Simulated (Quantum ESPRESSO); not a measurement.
## CrB2: exchange couplings by hand from total energies

Aim: get Heisenberg couplings of CrB2 from the energies of collinear orders, with pencil and paper, and test them on an order left out of the fit.

Method: PBE; plane waves with GBRV 1.5 PBE potentials, no spin-orbit coupling, in Quantum ESPRESSO 7.5.

## (1) The structure

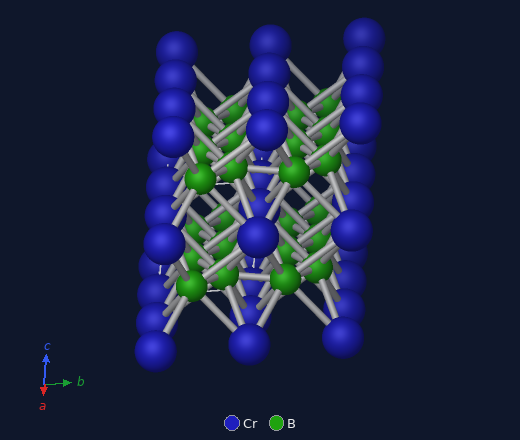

Start, viewed slightly off an axis; chromium blue, boron green. 3×2×2 cells are drawn. Some periodic images of atoms are drawn too.

The cell comes from the Crystallography Open Database.

## (2) The parallel order

All energies count from this run.

pw.in reads:

```
&CONTROL
  calculation = 'scf'
  prefix = 'pwscf'
  outdir = './tmp'
  pseudo_dir = './pseudo'
  disk_io = 'nowf'
/
&SYSTEM
  ibrav = 0
  nat = 3
  ntyp = 2
  ecutwfc = 40
  ecutrho = 280
  nbnd = 18
  occupations = 'smearing'
  smearing = 'fd'
  degauss = 0.00734986
  nspin = 2
  starting_magnetization(1) = 0.1786
  starting_magnetization(2) = 0
/
&ELECTRONS
  conv_thr = 6d-09
  electron_maxstep = 150
  mixing_beta = 0.3
/
ATOMIC_SPECIES
Cr     51.9961 cr_pbe_v1.5.uspp.F.UPF
B      10.8100 b_pbe_v1.4.uspp.F.UPF
CELL_PARAMETERS angstrom
   2.9700000000    0.0000000000    0.0000000000
  -1.4850000000    2.5720954492    0.0000000000
   0.0000000000    0.0000000000    3.0700000000
ATOMIC_POSITIONS crystal
Cr      0.0000000000    0.0000000000    0.0000000000
B       0.3333333333    0.6666666667    0.5000000000
B       0.6666666667    0.3333333333    0.5000000000
K_POINTS automatic
10 10 10 0 0 0
```

Launch:

```sh
$ OMP_NUM_THREADS=1 mpirun -n 2 pw.x -nk 2 -in pw.in > pw.out
```

Output:

```text
Program PWSCF v.7.5 starts
     [... lines left out ...]
     number of atoms/cell      =            3
     [... lines left out ...]
     number of electrons       =        20.00
     number of Kohn-Sham states=           18
     kinetic-energy cutoff     =      40.0000  Ry
     charge density cutoff     =     280.0000  Ry
     scf convergence threshold =      6.0E-09
     [... lines left out ...]
     24 Sym. Ops., with inversion, found
     [... lines left out ...]
     number of k points=    84  Fermi-Dirac smearing, width (Ry)=  0.0073
     [... lines left out ...]
     iteration # 14     ecut=    40.00 Ry     beta= 0.30
     [... lines left out ...]
     Magnetic moment per site  (integrated on atomic sphere of radius R)
     atom   1 (R=0.320)  charge= 11.8108  magn=  1.2236
     atom   2 (R=0.238)  charge=  1.3351  magn= -0.0145
     atom   3 (R=0.238)  charge=  1.3351  magn= -0.0145
     [... lines left out ...]
     the Fermi energy is    16.4723 ev
!    total energy              =    -188.35773890 Ry
     estimated scf accuracy    <          2.5E-09 Ry
     smearing contrib. (-TS)   =      -0.00497061 Ry
     [... lines left out ...]
     total magnetization       =     1.29 Bohr mag/cell
     absolute magnetization    =     1.39 Bohr mag/cell
     convergence has been achieved in  14 iterations
   JOB DONE.
```

The job ended after 16 s (2 MPI ranks of Arm Neoverse V2, shared host; peak memory 0.17 GiB; 32 s of CPU time).

Spin moment in the atom's sphere by atom:

```tsv
atom	spin moment in the atom's sphere (μB)
Cr1	1.22
B2	-0.01
B3	-0.01
```

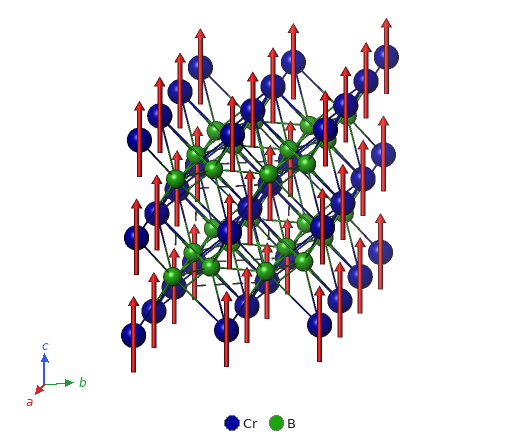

Spin moment in the atom's sphere as arrows, the longest 1.22 μB. Up and down stand for the sign. Arrows give size and sign along the axis of quantisation, drawn up and down the page. 3×2×2 cells are drawn. Some periodic images of atoms are drawn too.

Read from the output:

```yaml
smearing_term_ts: 0.06763 eV
magnetization: 1.286 μB
absolute_magnetization: 1.388 μB
final_state: ferromagnetic
```

## (3) The orders used for the fit

The other orders were run with the same settings, on meshes that hold the same points. Free energies are divided by the number of Cr atoms; q is in fractions of the reciprocal vectors of the first run's cell.

```tsv
order	atoms	mesh	free energy (eV)	eV per Cr	largest moment (μB)
F +	3	10×10×10	-2562.7376	-2562.7376	1.22
AF q=(0,1/2,0) +-	6	10×5×10	-5125.5469	-2562.7734	1.28
AF q=(0,0,1/2) +-	6	10×10×5	-5125.4455	-2562.7227	1.37
```

## (4) Counting neighbours

With E = −Σ J e_i·e_j over ordered pairs of unit vectors, turning a neighbour from parallel to opposed costs 2J a Cr atom. So an order lies 2 Σ n J over the parallel one, n being the opposed neighbours in each shell.

```tsv
shell	distance (Å)	neighbours	opposed in AF q=(0,1/2,0) +-	opposed in AF q=(0,0,1/2) +-	opposed in AF q=(0,1/2,1/2) +-
J1	2.97	6	4	0	4
J2	3.07	2	0	2	2
J3	4.27	12	8	12	4
```

Only J1 and J2 are kept.

## (5) Solving

```
2 × 4 × J1 = -35.8 meV    (AF q=(0,1/2,0) +-)
2 × 2 × J2 = +14.8 meV    (AF q=(0,0,1/2) +-)
J1 = -4.47 meV
J2 = +3.70 meV
```

## (6) The test

The couplings now give the orders that were left out:

```
2 × 4 × (-4.47) + 2 × 2 × (+3.70) = -21.0 meV    (AF q=(0,1/2,1/2) +-)
```

The runs themselves:

```tsv
order	atoms	mesh	free energy (eV)	eV per Cr	largest moment (μB)	over the parallel order (meV)	foretold (meV)
AF q=(0,1/2,1/2) +-	6	10×5×10	-5125.4579	-2562.7289	1.33	+8.7	-21.0
```

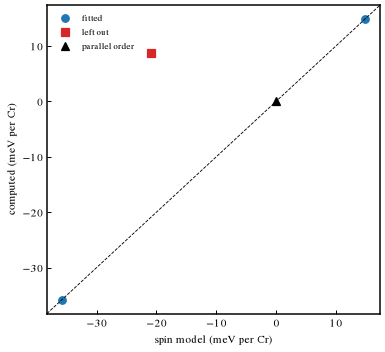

Computed energies of the orders against the model; the dashed line marks agreement.

## (7) Summary of results

```
J1 (Cr–Cr at 2.97 Å)                : -4.47 meV
J2 (Cr–Cr at 3.07 Å)                : 3.7 meV
largest miss on the orders left out : 30 meV
```

In words: The model misses the order left out by 30 meV, 83 % of the largest energy difference, so it fails: these couplings alone don't describe the crystal. The largest moment changes by 11 % between the orders. Shells that were dropped are folded into the couplings or show in the miss. The smearing terms TS of the orders run from 52 to 83 meV a seeded atom, so the differences would change at a smaller width: an order with a larger TS is lowered more by the smearing. Energies are free energies at an electronic temperature of 1160 K, which lowers moments and differences where the moments are itinerant.

[Logs and program files are shortened in this print: banners, set-up blocks, solver, clock and traceback lines can be left out without a mark of their own.]

[Logs are printed without paths, hosts, clocks, repeated set-up lines and the standing remarks that a program may print on its own settings, such as how far it seeks lower states.]

[Hosts, paths, dates, database ids (printed as entryN), source tags and the programs' standing remarks are cut or masked in the printed files.]

[Where a cell is said to come from a database of computed structures, the database is the Materials Project.]
